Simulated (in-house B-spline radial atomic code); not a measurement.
# Pu⁵⁶⁺: excited configurations

Aim: the energies of several excited configurations of Pu⁵⁶⁺ above a reference configuration, each from its own self-consistent run.

Method: Dirac-Hartree-Fock, average of configuration, Fermi nucleus, basis-set limit. Code: in-house B-spline radial atomic code version 1.

**1. What is computed**

| Property | Result |
| --- | --- |
| element | plutonium (Z = 94) |
| charge | +56 |
| electrons | 38 |
| configuration | [Kr] 4d2 |
| Hamiltonian | Dirac-Coulomb |
| nucleus | Fermi, rms radius 5.895 fm |

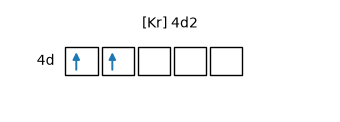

Outer shells as boxes.

The boxes draw the filling by Hund's rule, which heavy ions in jj coupling don't follow; these runs average over all states of the configuration.

The run's settings:

```ini
Z = 94
electrons = 38.0
configuration = [Kr] 4d2
hamiltonian = dirac
method = hf
spin_polarised = False
nucleus = fermi
rms_radius = 5.8948
mass_number = 244
atomic_mass = 244.064204401
speed_of_light = 137.035999084
```

The reference is known from an earlier run: -27224.134344 hartree in all. Up to eight levels, counted from the top:

```csv
orbital,occupation,energy (eV),<r> (bohr)
3p3/2,4,-7593.65,0.1493
3d3/2,4,-7024.29,0.1287
3d5/2,6,-6817.53,0.1339
4s1/2,2,-4208.44,0.2839
4p1/2,2,-4031.67,0.2791
4p3/2,4,-3691.44,0.3048
4d3/2,0.8,-3450.83,0.2914
4d5/2,1.2,-3382.66,0.2984
```

**2. Configuration [Kr] 4d1 7s1**

Settings: those of step 1 with these lines changed.

```diff
@@ -2,3 +2,3 @@
 electrons = 38.0
-configuration = [Kr] 4d2
+configuration = [Kr] 4d1 7s1
 hamiltonian = dirac
```

From the run's result record (rounded, not every field):

```text
{
  "status": "converged",
  "scf [iteration, energy, orbital gradient]": [
    [1, -26969.8732148, 13.7],
    [2, -27136.7199056, 1.75],
    [3, -27139.381187, 0.753],
    [4, -27139.8842306, 0.324],
    [5, -27139.9981962, 0.0445],
    [6, -27140.0003587, 0.000273],
    [7, -27140.0003588, 4.77e-06],
    [8, -27140.0003588, 7.73e-08]
  ],
  "energy [hartree]": {"total": -27140.0003588, "kinetic": 34129.8893884, "nuclear": -65866.2778051, "coulomb": 4951.97231819, "exact_exchange": -355.584260324},
  "breit [hartree]": {"gaunt": 43.72573, "retardation": -4.487593, "frequency_dependence": -1.123527},
  "qed [hartree]": {"self_energy": 37.26851, "uehling": -9.599339, "wichmann_kroll": 0.5238967},
  "total_with_corrections [hartree]": -27073.656194,
  "orbitals [hartree, bohr; first row names the columns]": [
    ["name", "occ", "eps", "<r>"],
    ["1s1/2", 2.0, -4626.112, 0.013227],
    ["2s1/2", 2.0, -972.96329, 0.054619],
    ["2p1/2", 2.0, -942.25943, 0.044146],
    ["2p3/2", 4.0, -785.24601, 0.05457],
    ["3s1/2", 2.0, -332.98777, 0.14041],
    ["3p1/2", 2.0, -319.38376, 0.13168],
    ["3p3/2", 4.0, -281.40333, 0.14917],
    ["3d3/2", 4.0, -260.55244, 0.12858],
    ["3d5/2", 6.0, -252.93297, 0.13374],
    ["4s1/2", 2.0, -156.39057, 0.28297],
    ["4p1/2", 2.0, -149.87015, 0.27813],
    ["4p3/2", 4.0, -137.26752, 0.30369],
    ["4d3/2", 0.4, -128.57762, 0.28998],
    ["4d5/2", 0.6, -126.04713, 0.29695],
    ["7s1/2", 1.0, -41.14399, 1.0409]
  ],
  "sum_r [bohr^k]": {"-1": 700.8831, "1": 6.571811, "2": 2.499646},
  "energy_minus_base [hartree]": 84.1339856,
  "energy_minus_base_with_corrections [hartree]": 84.0889743
}
```

Run time: 0.56 s. Hardware: 1 thread, shared host.

energy_minus_base is the energy less that of the reference run.

**3. [Ar] 3d10 4s2 4p5 4d2 7p1**

Settings: those of step 2 with these lines changed.

```diff
@@ -2,3 +2,3 @@
 electrons = 38.0
-configuration = [Kr] 4d1 7s1
+configuration = [Ar] 3d10 4s2 4p5 4d2 7p1
 hamiltonian = dirac
```

From the record:

```text
{
  "status": "converged",
  "scf [iteration, energy, orbital gradient]": [
    [1, -26953.8270034, 15.1],
    [2, -27119.9272922, 1.77],
    [3, -27122.7192096, 0.759],
    [4, -27123.2416568, 0.326],
    [5, -27123.3582546, 0.0456],
    [6, -27123.3606349, 0.00039],
    [7, -27123.360635, 4.56e-06],
    [8, -27123.360635, 6.62e-08]
  ],
  "energy [hartree]": {"total": -27123.360635, "kinetic": 34093.5560675, "nuclear": -65812.3474955, "coulomb": 4947.90101657, "exact_exchange": -352.470223591},
  "breit [hartree]": {"gaunt": 43.61245, "retardation": -4.474374, "frequency_dependence": -1.115981},
  "qed [hartree]": {"self_energy": 37.22028, "uehling": -9.590042, "wichmann_kroll": 0.5233696},
  "total_with_corrections [hartree]": -27057.1484914,
  "orbitals [hartree, bohr; first row names the columns]": [
    ["name", "occ", "eps", "<r>"],
    ["1s1/2", 2.0, -4626.461, 0.013226],
    ["2s1/2", 2.0, -972.98446, 0.054617],
    ["2p1/2", 2.0, -942.32217, 0.044146],
    ["2p3/2", 4.0, -785.2681, 0.054571],
    ["3s1/2", 2.0, -332.96607, 0.14043],
    ["3p1/2", 2.0, -319.35022, 0.13181],
    ["3p3/2", 4.0, -281.37953, 0.14936],
    ["3d3/2", 4.0, -260.56334, 0.12858],
    ["3d5/2", 6.0, -252.94591, 0.13375],
    ["4s1/2", 2.0, -156.22727, 0.28302],
    ["4p1/2", 1.6667, -149.95187, 0.278],
    ["4p3/2", 3.3333, -137.3636, 0.30347],
    ["4d3/2", 0.8, -128.5023, 0.29004],
    ["4d5/2", 1.2, -125.97495, 0.29698],
    ["7p1/2", 0.33333, -40.188711, 1.0487],
    ["7p3/2", 0.66667, -38.432371, 1.0974]
  ],
  "sum_r [bohr^k]": {"-1": 700.3092, "1": 6.611505, "2": 2.59889},
  "energy_minus_base [hartree]": 100.773709,
  "energy_minus_base_with_corrections [hartree]": 100.596677
}
```

Run time: 0.65 s. Hardware: 1 thread, shared host.

**4. Run with [Ar] 3d9 4s2 4p6 4d2 8d1**

Settings: those of step 3 with these lines changed.

```diff
@@ -2,3 +2,3 @@
 electrons = 38.0
-configuration = [Ar] 3d10 4s2 4p5 4d2 7p1
+configuration = [Ar] 3d9 4s2 4p6 4d2 8d1
 hamiltonian = dirac
```

From the record:

```text
{
  "status": "converged",
  "scf [iteration, energy, orbital gradient]": [
    [1, -26830.6298956, 13.8],
    [2, -26996.0022898, 1.45],
    [3, -26998.1477408, 0.633],
    [4, -26998.5627873, 0.276],
    [5, -26998.6601358, 0.0349],
    [6, -26998.6616794, 0.000229],
    [7, -26998.6616795, 5.39e-06],
    [8, -26998.6616795, 7.04e-08]
  ],
  "energy [hartree]": {"total": -26998.6616794, "kinetic": 33984.9368973, "nuclear": -65485.9182712, "coulomb": 4848.65674342, "exact_exchange": -346.337049007},
  "breit [hartree]": {"gaunt": 43.4572, "retardation": -4.460428, "frequency_dependence": -1.124185},
  "qed [hartree]": {"self_energy": 37.25892, "uehling": -9.596801, "wichmann_kroll": 0.5237797},
  "total_with_corrections [hartree]": -26932.5667467,
  "orbitals [hartree, bohr; first row names the columns]": [
    ["name", "occ", "eps", "<r>"],
    ["1s1/2", 2.0, -4630.1454, 0.013227],
    ["2s1/2", 2.0, -976.82709, 0.054601],
    ["2p1/2", 2.0, -946.1855, 0.04413],
    ["2p3/2", 4.0, -789.08765, 0.054539],
    ["3s1/2", 2.0, -335.46398, 0.14006],
    ["3p1/2", 2.0, -321.94012, 0.13129],
    ["3p3/2", 4.0, -283.7088, 0.14869],
    ["3d3/2", 3.6, -263.4291, 0.12798],
    ["3d5/2", 5.4, -255.73921, 0.13309],
    ["4s1/2", 2.0, -157.53407, 0.28184],
    ["4p1/2", 2.0, -151.09435, 0.27683],
    ["4p3/2", 4.0, -138.35011, 0.30226],
    ["4d3/2", 0.8, -129.64917, 0.28832],
    ["4d5/2", 1.2, -127.0808, 0.29529],
    ["8d3/2", 0.4, -27.971314, 1.4777],
    ["8d5/2", 0.6, -27.722303, 1.4914]
  ],
  "sum_r [bohr^k]": {"-1": 696.8367, "1": 7.15625, "2": 3.832754},
  "energy_minus_base [hartree]": 225.472665,
  "energy_minus_base_with_corrections [hartree]": 225.178422
}
```

Wall time 0.68 s (1 thread, shared host).

**5. [Ar] 3d10 4s2 4p5 4d2 7s1**

Settings: those of step 4 with these lines changed.

```diff
@@ -2,3 +2,3 @@
 electrons = 38.0
-configuration = [Ar] 3d9 4s2 4p6 4d2 8d1
+configuration = [Ar] 3d10 4s2 4p5 4d2 7s1
 hamiltonian = dirac
```

From the record:

```text
{
  "status": "converged",
  "scf [iteration, energy, orbital gradient]": [
    [1, -26955.930404, 15.1],
    [2, -27122.0721059, 1.76],
    [3, -27124.846029, 0.756],
    [4, -27125.3656526, 0.324],
    [5, -27125.4818276, 0.0455],
    [6, -27125.4841784, 0.00039],
    [7, -27125.4841785, 3.16e-06],
    [8, -27125.4841785, 5.49e-08]
  ],
  "energy [hartree]": {"total": -27125.4841785, "kinetic": 34099.1925749, "nuclear": -65821.1815906, "coulomb": 4949.00200171, "exact_exchange": -352.497164535},
  "breit [hartree]": {"gaunt": 43.60642, "retardation": -4.472645, "frequency_dependence": -1.114172},
  "qed [hartree]": {"self_energy": 37.2415, "uehling": -9.596256, "wichmann_kroll": 0.5236798},
  "total_with_corrections [hartree]": -27059.2591889,
  "orbitals [hartree, bohr; first row names the columns]": [
    ["name", "occ", "eps", "<r>"],
    ["1s1/2", 2.0, -4626.4407, 0.013226],
    ["2s1/2", 2.0, -972.96672, 0.054616],
    ["2p1/2", 2.0, -942.29573, 0.044146],
    ["2p3/2", 4.0, -785.2409, 0.054571],
    ["3s1/2", 2.0, -332.94292, 0.14043],
    ["3p1/2", 2.0, -319.31751, 0.13181],
    ["3p3/2", 4.0, -281.34667, 0.14936],
    ["3d3/2", 4.0, -260.53216, 0.12858],
    ["3d5/2", 6.0, -252.91455, 0.13374],
    ["4s1/2", 2.0, -156.20343, 0.28299],
    ["4p1/2", 1.6667, -149.91805, 0.27801],
    ["4p3/2", 3.3333, -137.33009, 0.30349],
    ["4d3/2", 0.8, -128.47004, 0.29005],
    ["4d5/2", 1.2, -125.94273, 0.29698],
    ["7s1/2", 1.0, -41.141373, 1.0409]
  ],
  "sum_r [bohr^k]": {"-1": 700.4033, "1": 6.57124, "2": 2.500046},
  "energy_minus_base [hartree]": 98.6501659,
  "energy_minus_base_with_corrections [hartree]": 98.4859794
}
```

Wall time 0.6 s (1 thread, shared host).

**6. Configuration [Kr] 4d1 8p1**

Settings: those of step 5 with these lines changed.

```diff
@@ -2,3 +2,3 @@
 electrons = 38.0
-configuration = [Ar] 3d10 4s2 4p5 4d2 7s1
+configuration = [Kr] 4d1 8p1
 hamiltonian = dirac
```

From the record:

```text
{
  "status": "converged",
  "scf [iteration, energy, orbital gradient]": [
    [1, -26957.8295405, 13.7],
    [2, -27124.7442106, 1.75],
    [3, -27127.4632214, 0.753],
    [4, -27127.9755187, 0.324],
    [5, -27128.0910263, 0.0448],
    [6, -27128.0932695, 0.000273],
    [7, -27128.0932696, 5.09e-06],
    [8, -27128.0932696, 7e-08]
  ],
  "energy [hartree]": {"total": -27128.0932696, "kinetic": 34113.5112201, "nuclear": -65826.5430388, "coulomb": 4940.42257032, "exact_exchange": -355.484021214},
  "breit [hartree]": {"gaunt": 43.71995, "retardation": -4.48731, "frequency_dependence": -1.124884},
  "qed [hartree]": {"self_energy": 37.24617, "uehling": -9.593053, "wichmann_kroll": 0.5235802},
  "total_with_corrections [hartree]": -27061.772361,
  "orbitals [hartree, bohr; first row names the columns]": [
    ["name", "occ", "eps", "<r>"],
    ["1s1/2", 2.0, -4626.4551, 0.013227],
    ["2s1/2", 2.0, -973.28324, 0.054619],
    ["2p1/2", 2.0, -942.59144, 0.044146],
    ["2p3/2", 4.0, -785.57468, 0.05457],
    ["3s1/2", 2.0, -333.29049, 0.14041],
    ["3p1/2", 2.0, -319.69724, 0.13167],
    ["3p3/2", 4.0, -281.7134, 0.14916],
    ["3d3/2", 4.0, -260.86598, 0.12857],
    ["3d5/2", 6.0, -253.24555, 0.13373],
    ["4s1/2", 2.0, -156.66738, 0.28297],
    ["4p1/2", 2.0, -150.15716, 0.27809],
    ["4p3/2", 4.0, -137.55015, 0.30363],
    ["4d3/2", 0.4, -128.86278, 0.28993],
    ["4d5/2", 0.6, -126.33108, 0.29689],
    ["8p1/2", 0.33333, -29.994636, 1.4098],
    ["8p3/2", 0.66667, -28.857716, 1.466]
  ],
  "sum_r [bohr^k]": {"-1": 700.4602, "1": 6.977706, "2": 3.630101},
  "energy_minus_base [hartree]": 96.0410749,
  "energy_minus_base_with_corrections [hartree]": 95.9728073
}
```

It took 0.63 s on 1 thread, shared host.

**7. Energies above the reference**

| net move | configuration | energy above the reference (eV) | with Breit, QED, recoil (eV) | largest <r> (bohr) |
| --- | --- | --- | --- | --- |
| 4d → 7s | [Kr] 4d1 7s1 | 2289.40 | 2288.18 | 1.04 |
| 4d → 8p | [Kr] 4d1 8p1 | 2613.41 | 2611.55 | 1.47 |
| 4p → 7s | [Ar] 3d10 4s2 4p5 4d2 7s1 | 2684.41 | 2679.94 | 1.04 |
| 4p → 7p | [Ar] 3d10 4s2 4p5 4d2 7p1 | 2742.19 | 2737.38 | 1.10 |
| 3d → 8d | [Ar] 3d9 4s2 4p6 4d2 8d1 | 6135.42 | 6127.42 | 1.49 |

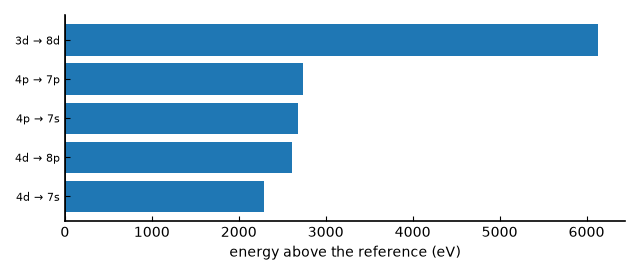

The configurations in order of energy, labelled by the net move of electrons.

Quantum defects of the promoted electron, δ = n − ζ/√(−2ε) with ζ = 57 and ε its orbital energy in hartree:

| promotion | δ |
| --- | --- |
| 4d → 7s | 0.716 |
| 4d → 8p | 0.546 |
| 4p → 7s | 0.716 |
| 4p → 7p | 0.547 |
| 3d → 8d | 0.359 |

**Reading.** The energies run from 2289.40 eV (4d → 7s) to 6135.42 eV (3d → 8d). 1 of them lies more than 2 % above the ionisation threshold that Koopmans' theorem gives (3382.66 eV), where such states can decay by emitting an electron. Of those tabulated, the defect is largest for 7s (0.72) and least for 8d (0.36). Two partly filled shells share a symmetry and can mix in the average, which may lower the energy, for: 4p → 7p; 3d → 8d. These are averages over configurations, without correlation, not spectroscopic levels.
